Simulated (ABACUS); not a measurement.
**Run report: KCl, band-structure run**

The run: band-structure run of KCl (2 atoms in the cell). Method and program: Kohn-Sham DFT of a periodic cell, PW91, SPMS ONCV 1.0 PBE, no spin polarisation (ABACUS 3.10.1).

The structure derives from an entry of the Crystallography Open Database. It belongs to a series of runs on one base structure; here: bands on the converged density.

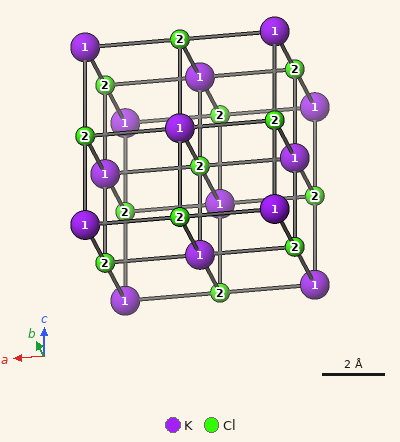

The structure as given in the input (ball-and-stick view of the cell 4 times as large as that of the calculation, set on its symmetry axes, seen at an oblique angle; atoms are numbered from 1 in the order of the input).

### Input
```
INPUT_PARAMETERS
suffix              KCl
calculation         nscf
basis_type          pw
pseudo_dir          ./
symmetry            -1
dft_functional      GGA_X_PW91+GGA_C_PW91
ecutwfc             74.0
pseudo_rcut         10
nspin               1
nbands              18
ks_solver           dav
smearing_method     fd
smearing_sigma      0.00367493
scf_thr             1e-08
scf_nmax            100
mixing_type         broyden
mixing_beta         0.7
init_chg            file
pw_diag_thr         1e-07
out_band            1
kpar                4
```

### File STRU
```
ATOMIC_SPECIES
K 39.0983 19_K_9_2.2_2.7_pbe_n_v1.0.upf
Cl 35.4500 17_Cl_7_1.9_1.9_pbe_n_v1.0.upf

LATTICE_CONSTANT
1.8897261246

LATTICE_VECTORS
4.4497805500 0.0000000000 0.0000000000
2.2248902750 3.8536229976 0.0000000000
2.2248902750 1.2845409992 3.6332306050

ATOMIC_POSITIONS
Direct

K
0.0
1
0.0000000000 0.0000000000 0.0000000000 1 1 1

Cl
0.0
1
0.5000000000 0.5000000000 0.5000000000 1 1 1
```

### File KPT
```
K_POINTS
12
Line
0.00000000 0.00000000 0.00000000 10 // G
0.50000000 0.00000000 0.50000000 10 // X
0.50000000 0.25000000 0.75000000 10 // W
0.37500000 0.37500000 0.75000000 10 // K
0.00000000 0.00000000 0.00000000 10 // G
0.50000000 0.50000000 0.50000000 10 // L
0.62500000 0.25000000 0.62500000 10 // U
0.50000000 0.25000000 0.75000000 10 // W
0.50000000 0.50000000 0.50000000 10 // L
0.37500000 0.37500000 0.75000000 1 // K
0.62500000 0.25000000 0.62500000 10 // U
0.50000000 0.00000000 0.50000000 1 // X
```

Hardware: 4 threads of Intel Xeon (Emerald Rapids), 16 GiB of memory available, shared host.

Launched with:
```bash
OMP_NUM_THREADS=1 mpirun -np 4 abacus > log
```

### What the program printed
```
ABACUS v3.10.1

               Atomic-orbital Based Ab-initio Computation at UStc

 ------------------------------------------------------------------------------------

 READING GENERAL INFORMATION
                           global_out_dir = OUT.KCl/
                           global_in_card = INPUT
                               pseudo_dir = ./
                              orbital_dir =
                                    DSIZE = 4
                                    GSIZE = 1

 READING UNITCELL INFORMATION
                                    ntype = 2
                  lattice constant (Bohr) = 1.88973
              lattice constant (Angstrom) = 1

 READING ATOM TYPE 1
                               atom label = K
                      L=0, number of zeta = 1
                      L=1, number of zeta = 1
                      L=2, number of zeta = 1
             number of atom for this type = 1

 READING ATOM TYPE 2
                               atom label = Cl
                      L=0, number of zeta = 1
                      L=1, number of zeta = 1
                      L=2, number of zeta = 1
             number of atom for this type = 1

                        TOTAL ATOM NUMBER = 2
DIRECT COORDINATES
    atom                   x                   y                   z     mag                  vx                  vy                  vz
taud_K1            0.0000000000        0.0000000000        0.0000000000  0.0000        0.0000000000        0.0000000000        0.0000000000
taud_Cl1            0.5000000000        0.5000000000        0.5000000000  0.0000        0.0000000000        0.0000000000        0.0000000000

                          Volume (Bohr^3) = 420.434
                             Volume (A^3) = 62.3018

 Lattice vectors: (Cartesian coordinate: in unit of a_0)
             +4.44978                  +0                  +0
             +2.22489            +3.85362                  +0
             +2.22489            +1.28454            +3.63323
 Reciprocal vectors: (Cartesian coordinate: in unit of 2 pi/a_0)
             +0.22473           -0.129748          -0.0917457
                   -0           +0.259496          -0.0917457
                   +0                  -0           +0.275237
 The esolver type has been set to : ksdft_pw

                PAO radial cut off (Bohr) = 10

 Read in pseudopotential file is 19_K_9_2.2_2.7_pbe_n_v1.0.upf
                     pseudopotential type = NC
          exchange-correlation functional = PBE
                 nonlocal core correction = 1
                        valence electrons = 9
                                     lmax = 2
                           number of zeta = 3
                     number of projectors = 6
                           L of projector = 0
                           L of projector = 0
                           L of projector = 1
                           L of projector = 1
                           L of projector = 2
                           L of projector = 2
 XC functional updated to : GGA_X_PW91+GGA_C_PW91
          exchange-correlation functional = GGA_X_PW91+GGA_C_PW91
                PAO radial cut off (Bohr) = 10

 Read in pseudopotential file is 17_Cl_7_1.9_1.9_pbe_n_v1.0.upf
                     pseudopotential type = NC
          exchange-correlation functional = PBE
                 nonlocal core correction = 1
                        valence electrons = 7
                                     lmax = 2
                           number of zeta = 2
                     number of projectors = 6
                           L of projector = 0
                           L of projector = 0
                           L of projector = 1
                           L of projector = 1
                           L of projector = 2
                           L of projector = 2
 XC functional updated to : GGA_X_PW91+GGA_C_PW91
          exchange-correlation functional = GGA_X_PW91+GGA_C_PW91
     initial pseudo atomic orbital number = 9

 SETUP THE ELECTRONS NUMBER
             electron number of element K = 9
       total electron number of element K = 9
            electron number of element Cl = 7
      total electron number of element Cl = 7
            AUTOSET number of electrons:  = 16
                           occupied bands = 8
                                   NBANDS = 18
                                   NLOCAL = 18

%%%%%%%%%%%%%%%%%%%%%%%%%%%%%%%%%%%%%%%%%%%%%%%%%%%%%%%%%%%%%%%%%%%%%%%%%%%%%%%%%%%%%%%%%%%%%%%%%%%%%%%%%%
 Warning: the number of valence electrons in pseudopotential > 1 for K: [Ar] 4s1
 Pseudopotentials with additional electrons can yield (more) accurate outcomes, but may be less efficient.
 If you're confident that your chosen pseudopotential is appropriate, you can safely ignore this warning.
%%%%%%%%%%%%%%%%%%%%%%%%%%%%%%%%%%%%%%%%%%%%%%%%%%%%%%%%%%%%%%%%%%%%%%%%%%%%%%%%%%%%%%%%%%%%%%%%%%%%%%%%%%

 SETUP THE PLANE WAVE BASIS
 energy cutoff for charge/potential (unit:Ry) = 296
            fft grid for charge/potential = [ 48, 48, 48 ]
                        fft grid division = [ 1, 1, 1 ]
        big fft grid for charge/potential = [ 48, 48, 48 ]
                                     nbxx = 110592
                                     nrxx = 110592

 SETUP PLANE WAVES FOR CHARGE/POTENTIAL
                    number of plane waves = 36085
                         number of sticks = 1429

 PARALLEL PW FOR CHARGE/POTENTIAL
     PROC   COLUMNS(POT)             PW
        1           1429          36085
 --------------- sum -------------------
        1           1429          36085
                            number of |g| = 356
                                  max |g| = 26.7669
                                  min |g| = 0

----------- Double Check Mixing Parameters Begin ------------
mixing_type: broyden
mixing_beta: 0.7
mixing_gg0: 1
mixing_gg0_min: 0.1
mixing_ndim: 8
----------- Double Check Mixing Parameters End ------------

 SETUP K-POINTS
                                    nspin = 1
                                   nkstot = 102
K-POINTS DIRECT COORDINATES
 KPOINTS    DIRECT_X    DIRECT_Y    DIRECT_Z  WEIGHT
       1  0.00000000  0.00000000  0.00000000  1.0000
       2  0.05000000  0.00000000  0.05000000  1.0000
       3  0.10000000  0.00000000  0.10000000  1.0000
       4  0.15000000  0.00000000  0.15000000  1.0000
       5  0.20000000  0.00000000  0.20000000  1.0000
       6  0.25000000  0.00000000  0.25000000  1.0000
       7  0.30000000  0.00000000  0.30000000  1.0000
       8  0.35000000  0.00000000  0.35000000  1.0000
       9  0.40000000  0.00000000  0.40000000  1.0000
      10  0.45000000  0.00000000  0.45000000  1.0000
      11  0.50000000  0.00000000  0.50000000  1.0000
      12  0.50000000  0.02500000  0.52500000  1.0000
      13  0.50000000  0.05000000  0.55000000  1.0000
      14  0.50000000  0.07500000  0.57500000  1.0000
      15  0.50000000  0.10000000  0.60000000  1.0000
      16  0.50000000  0.12500000  0.62500000  1.0000
      17  0.50000000  0.15000000  0.65000000  1.0000
      18  0.50000000  0.17500000  0.67500000  1.0000
      19  0.50000000  0.20000000  0.70000000  1.0000
      20  0.50000000  0.22500000  0.72500000  1.0000
      21  0.50000000  0.25000000  0.75000000  1.0000
      22  0.48750000  0.26250000  0.75000000  1.0000
      23  0.47500000  0.27500000  0.75000000  1.0000
      24  0.46250000  0.28750000  0.75000000  1.0000
      25  0.45000000  0.30000000  0.75000000  1.0000
      26  0.43750000  0.31250000  0.75000000  1.0000
      27  0.42500000  0.32500000  0.75000000  1.0000
      28  0.41250000  0.33750000  0.75000000  1.0000
      29  0.40000000  0.35000000  0.75000000  1.0000
      30  0.38750000  0.36250000  0.75000000  1.0000
[... 72 further k points ...]

           k-point number in this process = 26
       minimum distributed K point number = 25

[... K-POINTS CARTESIAN COORDINATES: 26 rows ...]

[... K-POINTS DIRECT COORDINATES: 26 rows ...]

 SETUP PLANE WAVES FOR WAVE FUNCTIONS
     energy cutoff for wavefunc (unit:Ry) = 74
              fft grid for wave functions = [ 48, 48, 48 ]
                    number of plane waves = 5577
                         number of sticks = 421

 PARALLEL PW FOR WAVE FUNCTIONS
     PROC   COLUMNS(POT)             PW
        1            421           5577
 --------------- sum -------------------
        1            421           5577

 SETUP NONLOCAL PSEUDOPOTENTIALS IN PLANE WAVE BASIS
 K non-local projectors:
 projector 1 L=0
 projector 2 L=0
 projector 3 L=1
 projector 4 L=1
 projector 5 L=2
 projector 6 L=2
 Cl non-local projectors:
 projector 1 L=0
 projector 2 L=0
 projector 3 L=1
 projector 4 L=1
 projector 5 L=2
 projector 6 L=2
      TOTAL NUMBER OF NONLOCAL PROJECTORS = 36

 Init Non-Local PseudoPotential table :
 Init Non-Local-Pseudopotential done.

                                     npwx = 4573

 Make real space PAO into reciprocal space.
       max mesh points in Pseudopotential = 1001
     dq(describe PAO in reciprocal space) = 0.01
                                    max q = 1037

 number of pseudo atomic orbitals for K is 3
WARNING: norm of atomic wavefunction # 3 of atomic type K is 0.990335, renormalized

 number of pseudo atomic orbitals for Cl is 2

 -------------------------------------------
 NONSELF-CONSISTENT
 -------------------------------------------
                                 init_chg = file
 try to read charge from file
 Read in the charge density: OUT.KCl//KCl-CHARGE-DENSITY.restart

 PW ALGORITHM --------------- ION=   1  ELEC=   1--------------------------------

 k(1/102) Iter steps (avg)=20 threshold=1e-07
 k(2/102) Iter steps (avg)=25 threshold=1e-07
 k(3/102) Iter steps (avg)=23 threshold=1e-07
 k(4/102) Iter steps (avg)=17 threshold=1e-07
 k(5/102) Iter steps (avg)=19 threshold=1e-07
 k(6/102) Iter steps (avg)=19 threshold=1e-07
 k(7/102) Iter steps (avg)=20 threshold=1e-07
 k(8/102) Iter steps (avg)=23 threshold=1e-07
 k(9/102) Iter steps (avg)=27 threshold=1e-07
 k(10/102) Iter steps (avg)=17 threshold=1e-07
 k(11/102) Iter steps (avg)=16 threshold=1e-07
 k(12/102) Iter steps (avg)=17 threshold=1e-07
 k(13/102) Iter steps (avg)=35 threshold=1e-07
 k(14/102) Iter steps (avg)=35 threshold=1e-07
 k(15/102) Iter steps (avg)=38 threshold=1e-07
 k(16/102) Iter steps (avg)=32 threshold=1e-07
 k(17/102) Iter steps (avg)=43 threshold=1e-07
 k(18/102) Iter steps (avg)=30 threshold=1e-07
 k(19/102) Iter steps (avg)=32 threshold=1e-07
 k(20/102) Iter steps (avg)=32 threshold=1e-07
 k(21/102) Iter steps (avg)=25 threshold=1e-07
 k(22/102) Iter steps (avg)=25 threshold=1e-07
 k(23/102) Iter steps (avg)=26 threshold=1e-07
 k(24/102) Iter steps (avg)=25 threshold=1e-07
 k(25/102) Iter steps (avg)=25 threshold=1e-07
 k(26/102) Iter steps (avg)=24 threshold=1e-07
[... levels at 26 k points of this process ...]

 Density error is 0.00000000000
                          Error Threshold = 1.00000000000e-07
----------------------------------------------------------
     Energy           Rydberg                 eV
----------------------------------------------------------
 E_KohnSham     -92.8808474015       -1263.7087597288
 E_KS(sigma->0) -92.8808474015       -1263.7087597288
 E_Harris       -92.8808474015       -1263.7087597288
 E_band         -9.6525424766        -131.3295778690
 E_one_elec     -29.2727201870       -398.2757905022
 E_Hartree      19.7349793799        268.5081694792
 E_xc           -21.6762265829       -294.9201926669
 E_Ewald        -61.6668800115       -839.0209460389
 E_entropy(-TS) 0.0000000000         0.0000000000
 E_descf        0.0000000000         0.0000000000
 E_exx          0.0000000000         0.0000000000
 E_Fermi        0.2503542633         3.4062444997
----------------------------------------------------------

 charge density convergence is achieved
 final etot is -1263.7087597 eV
 EFERMI = 3.4062444997 eV

 STATE ENERGY(eV) AND OCCUPATIONS    NSPIN == 1
 1/26 kpoint (Cartesian) = 0.0000 0.0000 0.0000 (4573 pws)
       1       -26.3528      0.0196078
       2       -11.2468      0.0196078
       3       -9.79234      0.0196078
       4       -9.79234      0.0196078
       5       -9.79234      0.0196078
       6       0.871587      0.0196078
       7       0.871587      0.0196078
       8       0.871587      0.0196078
       9        6.07815    1.21483e-25
      10        9.24604    3.70344e-53
      11        9.24604    3.70344e-53
      12        9.24604    3.70344e-53
      13        10.0874    1.82406e-60
      14        10.0874    1.82406e-60
      15        13.8984        0.00000
      16        16.8562        0.00000
      17        16.8562        0.00000
      18        16.8562        0.00000

 2/26 kpoint (Cartesian) = 0.011237 -0.0064874 0.0091746 (4553 pws)
       1       -26.3525      0.0196078
       2       -11.2536      0.0196078
       3       -9.79368      0.0196078
       4       -9.79368      0.0196078
       5       -9.78187      0.0196078
       6       0.820567      0.0196078
       7       0.864289      0.0196078
       8       0.864289      0.0196078
       9        6.16131    2.30289e-26
      10        9.17080    1.66757e-52
      11        9.31115    1.00702e-53
      12        9.31115    1.00702e-53
      13        10.1069    1.23485e-60
      14        10.1584    4.40508e-61
      15        14.0278        0.00000
      16        16.6635        0.00000
      17        16.6635        0.00000
      18        16.8786        0.00000

 3/26 kpoint (Cartesian) = 0.022473 -0.012975 0.018349 (4561 pws)
       1       -26.3515      0.0196078
       2       -11.2703      0.0196078
       3       -9.79757      0.0196078
       4       -9.79757      0.0196078
       5       -9.75568      0.0196078
       6       0.687567      0.0196078
       7       0.843725      0.0196078
       8       0.843725      0.0196078
       9        6.39074    2.34108e-28
      10        8.97095    9.07802e-51
      11        9.50338    2.15445e-55
      12        9.50338    2.15445e-55
      13        10.1643    3.91360e-61
      14        10.3635    7.29182e-63
      15        14.3831        0.00000
      16        16.2271        0.00000
      17        16.2271        0.00000
      18        16.8754        0.00000

 4/26 kpoint (Cartesian) = 0.033710 -0.019462 0.027524 (4528 pws)
       1       -26.3500      0.0196078
       2       -11.2885      0.0196078
       3       -9.80364      0.0196078
       4       -9.80364      0.0196078
       5       -9.72666      0.0196078
       6       0.518498      0.0196078
       7       0.813441      0.0196078
       8       0.813441      0.0196078
       9        6.72174    3.12169e-31
      10        8.70082    2.01507e-48
      11        9.81359    4.35431e-58
      12        9.81359    4.35431e-58
      13        10.2564    6.19958e-62
      14        10.6745    1.44920e-65
      15        14.8842        0.00000
      16        15.7204        0.00000
      17        15.7204        0.00000
      18        15.7848        0.00000

 5/26 kpoint (Cartesian) = 0.044946 -0.025950 0.036698 (4552 pws)
       1       -26.3480      0.0196078
       2       -11.2989      0.0196078
       3       -9.81132      0.0196078
       4       -9.81132      0.0196078
       5       -9.70957      0.0196078
       6       0.359712      0.0196078
       7       0.778124      0.0196078
       8       0.778124      0.0196078
       9        7.11139    1.28805e-34
      10        8.40976    6.79868e-46
      11        10.2267    1.12367e-61
      12        10.2267    1.12367e-61
      13        10.3775    5.50460e-63
      14        11.0348    1.07551e-68
      15        14.7445        0.00000
      16        15.2267        0.00000
      17        15.2267        0.00000
      18        15.4223        0.00000

 6/26 kpoint (Cartesian) = 0.056183 -0.032437 0.045873 (4552 pws)
       1       -26.3459      0.0196078
       2       -11.2946      0.0196078
       3       -9.81987      0.0196078
       4       -9.81987      0.0196078
       5       -9.71545      0.0196078
       6       0.242704      0.0196078
       7       0.742420      0.0196078
       8       0.742420      0.0196078
       9        7.53117    2.90937e-38
      10        8.13131    1.78249e-43
      11        10.5190    3.24927e-64
      12        10.7205    5.77442e-66
      13        10.7205    5.77442e-66
      14        11.3533    1.84252e-71
      15        13.7967        0.00000
      16        14.7921        0.00000
      17        14.7921        0.00000
      18        15.8718        0.00000

[... levels at 20 further k points ...]

 --------------------------------------------
 !FINAL_ETOT_IS -1263.708759728798 eV
 --------------------------------------------

 Output bands in file: OUT.KCl/BANDS_1.dat
```

### Results in brief

- outcome: converged
- space group (tolerance 0.01 Å): Fm-3m (225)
- electrons treated: 16
- Fermi energy of the self-consistent step: 3.391 eV
- gap on the band path: 5.21 eV
- wall time: 11 s (CPU time 43 s)
- peak memory: 0.48 GiB
